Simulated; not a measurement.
## V_O in SiO2 (P3_221), charge +1

Aim: the structure, spin and electronic states of V_O in SiO2 (P3_221) with charge +1. The model is a cell of 72 host atoms with 1 O taken out.

Calculated with an electronic-structure code; plane-wave PAW DFT, PBEsol; relaxation and single points of a defect supercell at fixed charge in a uniform background.

## Step 1: The structure

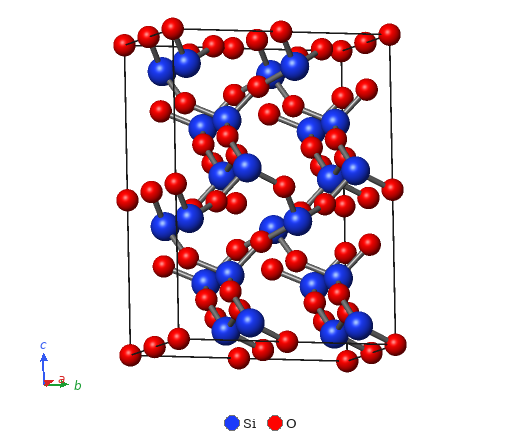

Start, viewed slightly off an axis; silicon blue, oxygen red. Bonds to atoms that aren't drawn are left out. Some periodic images of atoms are drawn too.

The cell holds 71 atoms: 24 Si and 47 O. Cell: a = 9.896 Å, b = 9.896 Å, c = 10.882 Å, α = 90.0°, β = 90.0°, γ = 120.0°. It derives from SiO2 (space group P3_221). Nearest the centre at fractional (0.294, 0.427, 0.441): Si10 at 1.62 Å, Si20 at 1.62 Å, O16 at 2.63 Å, O6 at 2.64 Å, O24 at 2.64 Å, O26 at 2.65 Å, O14 at 2.67 Å, O4 at 2.67 Å. The cell carries charge +1.

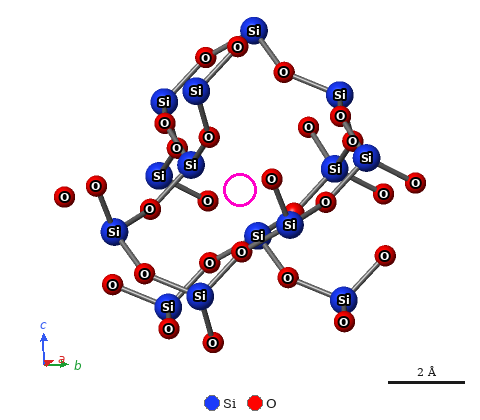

The atoms within 5 Å of the centre. A ring marks the centre wherever it is empty. Bonds to atoms that aren't drawn are left out.

Coordinates:

```xyz
71
Lattice="9.8960 0.0000 0.0000 -4.9480 8.5702 0.0000 0.0000 0.0000 10.8825" Properties=species:S:1:pos:R:3 pbc="T T T"
Si   -1.1637    2.0156    1.8137
Si    1.3103    2.2695    0.0000
Si    2.3274    0.0000    3.6275
O    -1.0931    3.1412    2.9807
O     0.3002    1.7678    1.1670
O     1.3809    1.1438    4.2742
O     2.7742    2.5173    0.6467
O     3.2670    0.6239    2.4605
Si   -1.1637    2.0156    7.2550
Si    1.3103    2.2695    5.4412
Si    2.3274    0.0000    9.0687
O    -1.0931    3.1412    8.4220
O     0.7930    3.6611   10.2357
O     0.3002    1.7678    6.6082
O     1.3809    1.1438    9.7155
O     2.7742    2.5173    6.0880
O     3.2670    0.6239    7.9017
Si   -3.6377    6.3007    1.8137
Si   -1.1637    6.5546    0.0000
Si   -0.1466    4.2851    3.6275
O    -3.5671    7.4263    2.9807
O    -1.6810    7.9462    4.7945
O    -2.1738    6.0529    1.1670
O    -1.0931    5.4289    4.2742
O     0.3002    6.8024    0.6467
O     0.7930    4.9090    2.4605
Si   -3.6377    6.3007    7.2550
Si   -1.1637    6.5546    5.4412
Si   -0.1466    4.2851    9.0687
O    -3.5671    7.4263    8.4220
O    -1.6810    7.9462   10.2357
O    -2.1738    6.0529    6.6082
O    -1.0931    5.4289    9.7155
O     0.3002    6.8024    6.0880
O     0.7930    4.9090    7.9017
Si    3.7843    2.0156    1.8137
Si    6.2583    2.2695    0.0000
Si    7.2754    0.0000    3.6275
O     3.8549    3.1412    2.9807
O     5.7410    3.6611    4.7945
O     5.2481    1.7678    1.1670
O     6.3288    1.1438    4.2742
O     7.7221    2.5173    0.6467
O     8.2149    0.6239    2.4605
Si    3.7843    2.0156    7.2550
Si    6.2583    2.2695    5.4412
Si    7.2754    0.0000    9.0687
O     3.8549    3.1412    8.4220
O     5.7410    3.6611   10.2357
O     5.2481    1.7678    6.6082
O     6.3288    1.1438    9.7155
O     7.7221    2.5173    6.0880
O     8.2149    0.6239    7.9017
Si    1.3103    6.3007    1.8137
Si    3.7843    6.5546    0.0000
Si    4.8014    4.2851    3.6275
O     1.3809    7.4263    2.9807
O     3.2670    7.9462    4.7945
O     2.7742    6.0529    1.1670
O     3.8549    5.4289    4.2742
O     5.2481    6.8024    0.6467
O     5.7410    4.9090    2.4605
Si    1.3103    6.3007    7.2550
Si    3.7843    6.5546    5.4412
Si    4.8014    4.2851    9.0687
O     1.3809    7.4263    8.4220
O     3.2670    7.9462   10.2357
O     2.7742    6.0529    6.6082
O     3.8549    5.4289    9.7155
O     5.2481    6.8024    6.0880
O     5.7410    4.9090    7.9017
```

Known beforehand: the electronic dielectric constant, (2.49, 2.49, 2.52), and the static one, (4.62, 4.62, 4.85), from a response run on this crystal (DFPT, PBEsol) at that run's own cell.

The cell's shortest repeat is 9.9 Å.

The total moment is held at 1 μB.

## Step 2: Relaxing the atoms, PBEsol

Each atom starts 0.05 Å or so off its site in a random direction. Forces are taken at one point at (¼, ¼, ¼). The cell holds 1 electron fewer than the neutral one, with a uniform background that keeps it neutral on the whole. The electron count is odd, so at least one spin is unpaired; this run locks the moment at 1 μB.

Input file qp1_M1.relax/input.yaml:

```yaml
crystal:
  lattice:
    - [4.94798667, 0.0, 0.0]
    - [-2.47399333, 4.28508215, 0.0]
    - [0.0, 0.0, 5.44123921]
  atoms:
    - { symbol: Si, position: [0.0, 0.47037431, 0.33333333] }
    - { symbol: Si, position: [0.52962569, 0.52962569, 0.0] }
    - { symbol: Si, position: [0.47037431, 0.0, 0.66666667] }
    - { symbol: O, position: [0.1456078, 0.73306497, 0.54780649] }
    - { symbol: O, position: [0.58745717, 0.8543922, 0.88113982] }
    - { symbol: O, position: [0.26693503, 0.41254283, 0.21447315] }
    - { symbol: O, position: [0.41254283, 0.26693503, 0.78552685] }
    - { symbol: O, position: [0.8543922, 0.58745717, 0.11886018] }
    - { symbol: O, position: [0.73306497, 0.1456078, 0.45219351] }
  supercell: [2, 2, 2]
  defects: [{ vacancy: 4 }]
total_charge: 1
basis:
  ecutwfc: 420
  xc_grid: 2
hamiltonian:
  xc: pbesol
kpoints:
  mp_grid: { grid: [1, 1, 1], shift: [0.25, 0.25, 0.25] }
magnetization:
  spin_polarized: true
  initial_magnetization: 1
  spin_locking: { lock_magnetization: hard }
scf:
  occupations: { method: fixed }
  max_iter: 80
output:
  forces: true
  charged_corrections: { epsilon: [2.49, 2.49, 2.52], static_epsilon: [4.62, 4.62, 4.85] }
relax:
  f_tol: 0.02
  max_steps: 80
  random_displacement: { amplitude: 0.05, seed: 6570 }
checkpoint:
  write: "../qp1_M1.relax.run"
  compress: false
  write_wavefunctions: true
  write_every: 100000
```

Command:

```bash
> dft run input.yaml --threads 8 --pin off --max-ram 22609MiB --backend cpu --events-out ev --progress --plain --runs-dir out
```

Numbers of over 12 decimals in the logs are rounded to 6 here.

Log:

```text
[... repeated set-up lines and file paths are left out, and long positions are rounded to six places ...]
Engine: dft, aarch64-unknown-linux-gnu
Pseudopotentials: kind: paw
Pseudopotential: Si, paw, valence charge 4, recommended cutoff 420 eV (normal), Si.paw
Pseudopotential: O, paw, valence charge 6, recommended cutoff 420 eV (normal), O.paw
Functional definition: PBEsol
  exchange = pbesol_x
  correlation = pbesol_c
Crystal: 71 atoms, lattice volume = 922.944 Å³
Basis set: ecut = 420 eV, 18049 PW (Γ), exchange–correlation on 144×144×150 points (8 copies of the dense FFT grid, shifted against one another)
Bands: 260, of which v1, the nominal top of the filled ones, is band 189 counted from 1 (188 counted from 0)
Symmetry: 1 space group operations
k-points: 1
Non-local potential: Si, projectors of the file, l = 0: 2, l = 1: 2, l = 2: 2
Non-local potential: O, projectors of the file, l = 0: 2, l = 1: 2, l = 2: 1
PAW form: soft (Blöchl's): semilocal exchange-correlation on the pseudo side does not see the compensation charge
PAW frozen core: Si, regenerated for the run's functional, and the local potential with it (the file was generated under x = pbe(κ = 0.804, μ = 0.219515), c = pbe(β = 0.066725))
PAW frozen core: O, regenerated for the run's functional, and the local potential with it (the file was generated under x = pbe(κ = 0.804, μ = 0.219515), c = pbe(β = 0.066725))
PAW one-centre angular grid: Si, 110 points (default); XC on 64 Gauss nodes
PAW one-centre angular grid: O, 110 points (default); XC on 64 Gauss nodes
Initial density: superposition of atomic densities (chi_scale 0.1, normalization cell, long waves kept (reshape's long-wave potential 0.19 eV rms))
Starting moments: Σ|m| = 1 μB on 71 of 71 sites
Initial wavefunctions: pseudopotential atomic-orbital guess
Functional: x = pbesol(κ = 0.804, μ = 0.123457), c = pbesol(β = 0.046)
SCF iter   1: F=—  HF=-41393.679381 eV  |F-HF|=—  |Δ(HF+E_count)|=         —  Δρ=6.28e-2 (↑6.16e-2 ↓6.28e-2)  dr2=1.33e2  dr2_m=1.26e-1  M=1.000 μB ∫|m|=1.043 μB  β_m=0.30  ethr=3.10e-3  ⟨swp⟩=4.0  Hψ=1698  notcnv=0  defer=136
preconditioner: auto → Resta (q_TF=auto, 2.350 Å⁻¹)  ε∞=2.8  [insulator: Δε(μ)=2.957 eV  Ē_g=17.729 eV  n_scr=212 (ndim 8)  ℏωp=23.7 eV  f_vac=0.006  ε∞_Penn≈2.8]
spin=Collinear: Resta preconditioning applied to the charge; magnetization (m = ρ↑ − ρ↓) channel mixes plain (no charge-response kernel on spin).
SCF iter   2: F=—  HF=-41361.269954 eV  |F-HF|=—  |Δ(HF+E_count)|=    3.24e1  Δρ=2.90e-2 (↑2.82e-2 ↓2.90e-2)  dr2=2.83e1  dr2_m=6.21e-2  M=1.000 μB ∫|m|=1.032 μB  β_m=0.41  ethr=3.10e-3  ⟨swp⟩=3.0  Hψ=929  notcnv=0  defer=138
SCF iter   3: F=—  HF=-41354.642262 eV  |F-HF|=—  |Δ(HF+E_count)|=    6.63e0  Δρ=1.29e-2 (↑1.28e-2 ↓1.29e-2)  dr2=2.92e0  dr2_m=1.15e-2  M=1.000 μB ∫|m|=1.059 μB  β_m=0.67  ethr=3.10e-3  ⟨swp⟩=3.0  Hψ=802  notcnv=0  defer=138
SCF iter   4: F=—  HF=-41354.511624 eV  |F-HF|=—  |Δ(HF+E_count)|=   1.31e-1  Δρ=1.52e-3 (↑1.47e-3 ↓1.52e-3)  dr2=8.80e-2  dr2_m=2.42e-4  M=1.000 μB ∫|m|=1.044 μB  β_m=0.67  ethr=7.75e-4  ⟨swp⟩=3.5  Hψ=920  notcnv=0  defer=139
SCF iter   5: F=—  HF=-41354.539333 eV  |F-HF|=—  |Δ(HF+E_count)|=   2.77e-2  Δρ=7.13e-4 (↑6.79e-4 ↓7.13e-4)  dr2=1.66e-2  dr2_m=4.30e-5  M=1.000 μB ∫|m|=1.042 μB  β_m=0.73  ethr=2.33e-5  ⟨swp⟩=3.5  Hψ=768  notcnv=0  defer=139
SCF iter   6: F=—  HF=-41354.554852 eV  |F-HF|=—  |Δ(HF+E_count)|=   1.55e-2  Δρ=3.52e-4 (↑3.28e-4 ↓3.52e-4)  dr2=3.44e-3  dr2_m=9.39e-6  M=1.000 μB ∫|m|=1.041 μB  β_m=0.74  ethr=4.41e-6  ⟨swp⟩=3.0  Hψ=769  notcnv=0  defer=139
SCF iter   7: F=—  HF=-41354.556433 eV  |F-HF|=—  |Δ(HF+E_count)|=   1.58e-3  Δρ=9.75e-5 (↑9.50e-5 ↓9.75e-5)  dr2=2.86e-4  dr2_m=7.72e-7  M=1.000 μB ∫|m|=1.042 μB  β_m=0.74  ethr=9.11e-7  ⟨swp⟩=2.0  Hψ=891  notcnv=0  defer=139
SCF iter   8: F=—  HF=-41354.556701 eV  |F-HF|=—  |Δ(HF+E_count)|=   2.68e-4  Δρ=5.24e-5 (↑4.98e-5 ↓5.24e-5)  dr2=7.66e-5  dr2_m=2.15e-7  M=1.000 μB ∫|m|=1.042 μB  β_m=0.68  ethr=7.57e-8  ⟨swp⟩=2.0  Hψ=765  notcnv=0  defer=139
SCF iter   9: F=-41354.556751 eV  HF=-41354.556740 eV  |F-HF|=1.04e-5  |Δ(HF+E_count)|=   3.97e-5  Δρ=1.20e-5 (↑1.17e-5 ↓1.20e-5)  dr2=4.75e-6  dr2_m=2.51e-8  M=1.000 μB ∫|m|=1.042 μB  ethr=2.65e-9  ⟨swp⟩=2.0  Hψ=1549  notcnv=0
SCF 1 converged in 9 iterations: F = -41354.556751 eV  dr2 = 4.75e-6
  greatest PAW one-centre occupation: 0.866 electrons in one spin orbital (limit 2), on the O atom at site 25 (counted from 0), in its partial waves of l = 0
relax step   1: F+E_penalty+E_count = -41354.55675075 eV  Δ(F+E_penalty+E_count) = +0.000e0 eV  max|allowed force component| = 4.041e0 eV/Å  Δτ_max = 0.0000 Å  (9 SCF iters, dr2 threshold 1.00e-5 eV, accepted)
[... the SCF cycles and remarks between the steps are left out from here to the last step ...]
relax step   2: F+E_penalty+E_count = -41356.55410904 eV  Δ(F+E_penalty+E_count) = -1.997e0 eV  max|allowed force component| = 2.606e0 eV/Å  Δτ_max = 0.0499 Å  (6 SCF iters, dr2 threshold 1.00e-4 eV, accepted)
relax step   3: F+E_penalty+E_count = -41358.08044531 eV  Δ(F+E_penalty+E_count) = -1.526e0 eV  max|allowed force component| = 3.851e-1 eV/Å  Δτ_max = 0.2000 Å  (6 SCF iters, dr2 threshold 1.00e-4 eV, accepted)
relax step   4: F+E_penalty+E_count = -41358.11678100 eV  Δ(F+E_penalty+E_count) = -3.634e-2 eV  max|allowed force component| = 7.926e-2 eV/Å  Δτ_max = 0.0726 Å  (7 SCF iters, dr2 threshold 9.27e-6 eV, accepted)
relax step   5: F+E_penalty+E_count = -41358.12637867 eV  Δ(F+E_penalty+E_count) = -9.598e-3 eV  max|allowed force component| = 1.370e-1 eV/Å  Δτ_max = 0.0738 Å  (9 SCF iters, accepted)
relax step   6: F+E_penalty+E_count = -41358.13063242 eV  Δ(F+E_penalty+E_count) = -4.254e-3 eV  max|allowed force component| = 1.236e-1 eV/Å  Δτ_max = 0.0715 Å  (8 SCF iters, dr2 threshold 1.17e-6 eV, accepted)
relax step   7: F+E_penalty+E_count = -41358.13423309 eV  Δ(F+E_penalty+E_count) = -3.601e-3 eV  max|allowed force component| = 2.406e-2 eV/Å  Δτ_max = 0.0166 Å  (5 SCF iters, dr2 threshold 1.24e-5 eV, accepted)
relax step   8: F+E_penalty+E_count = -41358.13499866 eV  Δ(F+E_penalty+E_count) = -7.656e-4 eV  max|allowed force component| = 2.268e-2 eV/Å  Δτ_max = 0.0197 Å  (7 SCF iters, accepted)
SCF iter   1: F=—  HF=-41358.136534 eV  |F-HF|=—  |Δ(HF+E_count)|=         —  Δρ=1.86e-4 (↑1.80e-4 ↓1.86e-4)  dr2=7.74e-4  dr2_m=9.26e-6  M=1.000 μB ∫|m|=1.034 μB  β_m=0.30  ethr=2.05e-6  ⟨swp⟩=5.0  Hψ=1099  notcnv=0  defer=139
SCF iter   2: F=—  HF=-41358.136422 eV  |F-HF|=—  |Δ(HF+E_count)|=   1.12e-4  Δρ=1.34e-4 (↑1.30e-4 ↓1.34e-4)  dr2=4.11e-4  dr2_m=4.97e-6  M=1.000 μB ∫|m|=1.034 μB  β_m=0.65  ethr=2.05e-7  ⟨swp⟩=1.0  Hψ=536  notcnv=0  defer=139
SCF iter   3: F=—  HF=-41358.136316 eV  |F-HF|=—  |Δ(HF+E_count)|=   1.06e-4  Δρ=2.67e-5 (↑2.57e-5 ↓2.67e-5)  dr2=1.42e-5  dr2_m=8.58e-8  M=1.000 μB ∫|m|=1.034 μB  β_m=0.61  ethr=1.09e-7  ⟨swp⟩=2.0  Hψ=675  notcnv=0  defer=128
SCF iter   4: F=—  HF=-41358.135176 eV  |F-HF|=—  |Δ(HF+E_count)|=   1.14e-3  Δρ=1.05e-5 (↑1.05e-5 ↓1.01e-5)  dr2=1.95e-6  dr2_m=3.30e-8  M=1.000 μB ∫|m|=1.034 μB  β_m=0.80  ethr=3.77e-9  ⟨swp⟩=2.0  Hψ=769  notcnv=0  defer=128
SCF iter   5: F=—  HF=-41358.135176 eV  |F-HF|=—  |Δ(HF+E_count)|=   6.43e-7  Δρ=4.06e-6 (↑4.04e-6 ↓4.06e-6)  dr2=4.12e-7  dr2_m=1.53e-9  M=1.000 μB ∫|m|=1.034 μB  β_m=0.72  ethr=5.18e-10  ⟨swp⟩=2.0  Hψ=769  notcnv=0  defer=128
SCF iter   6: F=-41358.135176 eV  HF=-41358.135176 eV  |F-HF|=2.98e-10  |Δ(HF+E_count)|=   9.53e-8  Δρ=1.39e-6 (↑1.39e-6 ↓1.36e-6)  dr2=5.10e-8  dr2_m=2.95e-10  M=1.000 μB ∫|m|=1.034 μB  ethr=2.65e-11  ⟨swp⟩=4.0  Hψ=1505  notcnv=0
SCF 9 converged in 6 iterations: F = -41358.135176 eV  dr2 = 5.10e-8
relax step   9: F+E_penalty+E_count = -41358.13517621 eV  Δ(F+E_penalty+E_count) = -1.775e-4 eV  max|allowed force component| = 9.348e-3 eV/Å  Δτ_max = 0.0052 Å  (6 SCF iters, accepted)
NSCF: frozen V_eff on 1 k-points
the band table was solved once a step of the walk had ended and its energy, with any forces and stress, was formed, with the checks that follow a solve (2713 applications of the Hamiltonian). They found nothing against the state; [...]
SCF converged after 6 iterations
Stability checked in part: among states of this total moment the steps that led to this state did not find it unstable. No probe was made; neither looks for a lower state of another moment (fixed_total_moment; see scf.lower_state_search)
Magnetization: 1.0000 μB (189.0000 up, 188.0000 down)
Absolute magnetization: 1.0378 μB (∫|ρ↑−ρ↓|, with the PAW one-centre terms)
Spin contamination: 0.0018 ħ² per cell (⟨S²⟩ above its minimum at these occupations)
Per-site moments (μB) at R_I (Å): [(0.000569181, 0.664399), (-3.714567272418227e-6, 0.667122), (0.00136844, 0.664228), [... 68 left out ...]
Free energy (F): -41358.135176 eV
Harris-Foulkes:  -41358.135176 eV  (|F-HF|=2.98e-10)
Internal energy: -41358.135176 eV  (E = F + TS)
E sigma→0 (E₀):  -41358.135176 eV
Fermi energy:    2.813616 (↑ 2.813616, ↓ 2.213757) eV
--- Per-component energies (eV) ---
  E_band       = -1722.785103
  E_kinetic    = 9419.921170
  E_local      = -23530.867855  (includes V_loc(G=0)·N_el)
  E_nonlocal   = 2851.577917
  E_hartree    = 8435.034127
  E_xc         = -4750.608757
  E_vxc        = -5536.755835  (∫ρ·V_xc dr)
  E_paw        = -19185.572891  (= ΣΔE_a)
  E_vpaw       = -1796.857322  (= ΣTr[D̂ρ^β])
  E_aug_tail   = 0.121648  (compensation charges beyond the density's cutoff)
  E_ewald      = -14600.156522
  E_core_change = 2.415987  (= ΣΔE_core)
  E_smearing   = -0.000000  (= −TS)
  E_closure    = -0.000000  (closes the sum)
  E_deformation_potential = 11.587674  (in the stress; not in F)
  Σ components = -41358.135176   (vs F -41358.135176, Δ=0.00e0)
--- Forces (eV/Å), atoms counted from 1 ---
  atom   1  Si     0.00065013    -0.00323561    -0.00415711
  atom   2  Si    -0.00034043     0.00156900    -0.00060511
  [... 1 atom left out ...]
  atom   4  O      0.00056876    -0.00587346     0.00364159
  [... 1 atom left out ...]
  atom   6  O      0.00039627     0.00271885    -0.00173193
  [... 3 atoms left out ...]
  atom  10  Si     0.00411694    -0.00179450     0.00471396
  [... 3 atoms left out ...]
  atom  14  O      0.00397267     0.00121680    -0.00237114
  [... 1 atom left out ...]
  atom  16  O     -0.00934897     0.00219063    -0.00635740
  [... 3 atoms left out ...]
  atom  20  Si    -0.00386177     0.00296473    -0.00370942
  [... 3 atoms left out ...]
  atom  24  O      0.00148778    -0.00085630     0.00199433
  [... 1 atom left out ...]
  atom  26  O      0.00202702    -0.00267043     0.00279559
  [... 8 atoms left out ...]
  atom  35  O     -0.00043795     0.00072429    -0.00125868
  [... 16 atoms left out ...]
  atom  52  O      0.00034169     0.00032556     0.00131643
  [... 19 atoms left out ...]
  max |Σ_I F_I| component: 7.20e-5 eV/Å
--- Charged-cell corrections in eV (Makov–Payne, q = +1.000 e, ε = [4.620, 4.620, 4.850]) ---
  F (periodic)     = -41358.135176  (uncorrected; the corrections below are reported, never added to it)
  E_corr1          = +0.447357  (monopole, q²α_M/2ε̄L, of the cell on which ε is isotropic)
  F Makov-Payne    = -41357.687820  (F + E_corr1; no measured alignment; for a localised charge, not one spread in a band: unchecked)
  no potential alignment in this run, which stands beside a crystal: run the host's input off dft write-host-input, and read the two finished runs by dft place-levels (neither reads a slab, a wire or a sheet, whose cell leaves a vacuum)
--- Band table (eV) ---
  k-point 0 ↑: bands = ["-16.9944", "-16.9134", "-16.7584", "-16.6806", [... 252 left out ...] "13.8092", "13.8326", "13.9226", "13.9604"]
  k-point 0 ↓: bands = ["-16.9483", "-16.8672", "-16.7421", "-16.6663", [... 252 left out ...] "13.8215", "13.8495", "13.9450", "13.9782"]
--- Relaxed structure (9 steps of the walk, 9 accepted, 0 SCFs on fresh bases) ---
  F+E_penalty+E_count = -41358.13517621 eV   max|allowed force component| = 9.348e-3 eV/Å
  atoms:
    - { symbol: Si, position: [-0.002386, 0.228324, 0.166066] }
    - { symbol: Si, position: [0.263716, 0.263063, -0.001535] }
    [... 1 atom left out ...]
    - { symbol: O, position: [0.074745, 0.352045, 0.282433] }
    [... 1 atom left out ...]
    - { symbol: O, position: [0.211520, 0.127160, 0.392602] }
    [... 3 atoms left out ...]
    - { symbol: Si, position: [0.261889, 0.257711, 0.496157] }
    [... 3 atoms left out ...]
    - { symbol: O, position: [0.127252, 0.223030, 0.591963] }
    [... 1 atom left out ...]
    - { symbol: O, position: [0.425539, 0.309095, 0.561323] }
    [... 3 atoms left out ...]
    - { symbol: Si, position: [0.237715, 0.489341, 0.332064] }
    [... 3 atoms left out ...]
    - { symbol: O, position: [0.217811, 0.607073, 0.418916] }
    [... 1 atom left out ...]
    - { symbol: O, position: [0.373186, 0.565448, 0.231368] }
    [... 8 atoms left out ...]
    - { symbol: O, position: [0.369440, 0.575667, 0.726106] }
    [... 16 atoms left out ...]
    - { symbol: O, position: [0.916222, 0.300574, 0.564232] }
    [... 19 atoms left out ...]
```

The job ended after 1.8 min (8 threads of Arm Neoverse V2, shared host; peak memory 2.7 GiB; 14 min of CPU time).

The steps of the relaxation:

```
step  energy less that of the first step (eV)  largest force component (eV/Å)
   1                                   0.0000                          4.0413
   2                                  -1.9974                          2.6064
   3                                  -3.5237                          0.3851
   4                                  -3.5600                          0.0793
   5                                  -3.5696                          0.1370
   6                                  -3.5739                          0.1236
   7                                  -3.5775                          0.0241
   8                                  -3.5782                          0.0227
   9                                  -3.5784                          0.0093
```

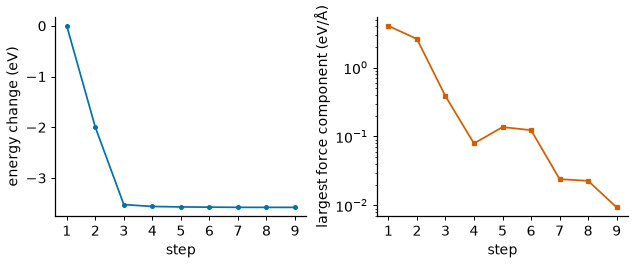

Energy and largest force along the relaxation.

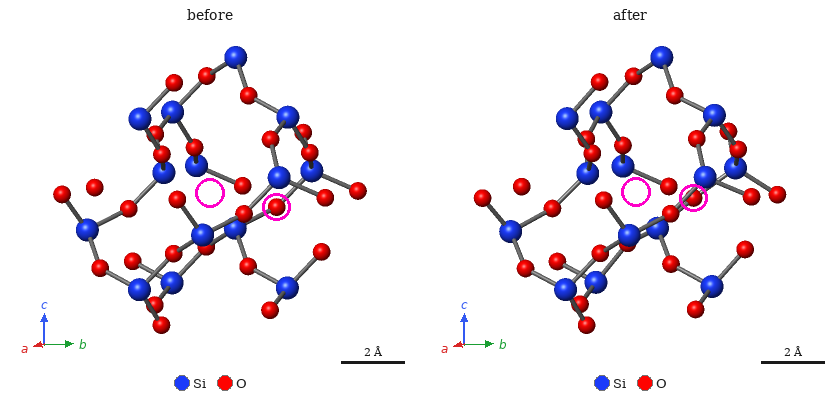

Before and after: the atoms that start within 5 Å of the centre. O24, which moves most, is ringed if it is among them. A ring with no atom in it marks the empty centre. Bonds to atoms that aren't drawn are left out.

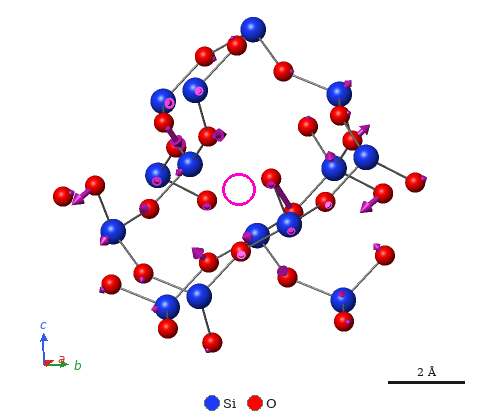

Displacements in the relaxation from the typed sites near the centre, exaggerated; the longest in the cell stands for 0.44 Å. A ring marks the centre wherever it is empty. Bonds to atoms that aren't drawn are left out.

The atoms that moved most (Å, from the sites as typed, ahead of the random displacement):

```
atom      dx      dy      dz  length
 O24   0.244  -0.226   0.283   0.437
 O14  -0.145   0.144  -0.168   0.264
 O22   0.053  -0.172  -0.133   0.223
  O4   0.090  -0.124   0.091   0.178
 O52  -0.143   0.059   0.051   0.163
 O16  -0.093   0.132   0.019   0.163
 O50  -0.132  -0.024  -0.089   0.161
 O34   0.019   0.104   0.092   0.141
```

The largest force component ends at 0.0093 eV/Å, within the tolerance of 0.02 eV/Å. The energy fell by 3.58 eV, counted from the randomly displaced start.

Neighbours of the ideal centre at the end:

```
atom  distance (Å)
Si20         1.556
Si10         1.658
 O24         2.264
 O14         2.486
 O16         2.514
 O26         2.569
  O4         2.569
  O6         2.708
```

(Continued in part 2 of 2.)

[Logs are printed without paths, hosts, clocks, repeated set-up lines and the standing remarks that a program may print on its own settings, such as how far it seeks lower states.]

[Hosts, paths, dates, database ids (printed as entryN), source tags and the programs' standing remarks are cut or masked in the printed files.]

[A defect's name tells the site on which it was built; relaxed atoms can leave that site.]

[For some hosts the program warned that the k-mesh of the response run may be too coarse for force constants and the static dielectric constant; such warnings are not shown here.]
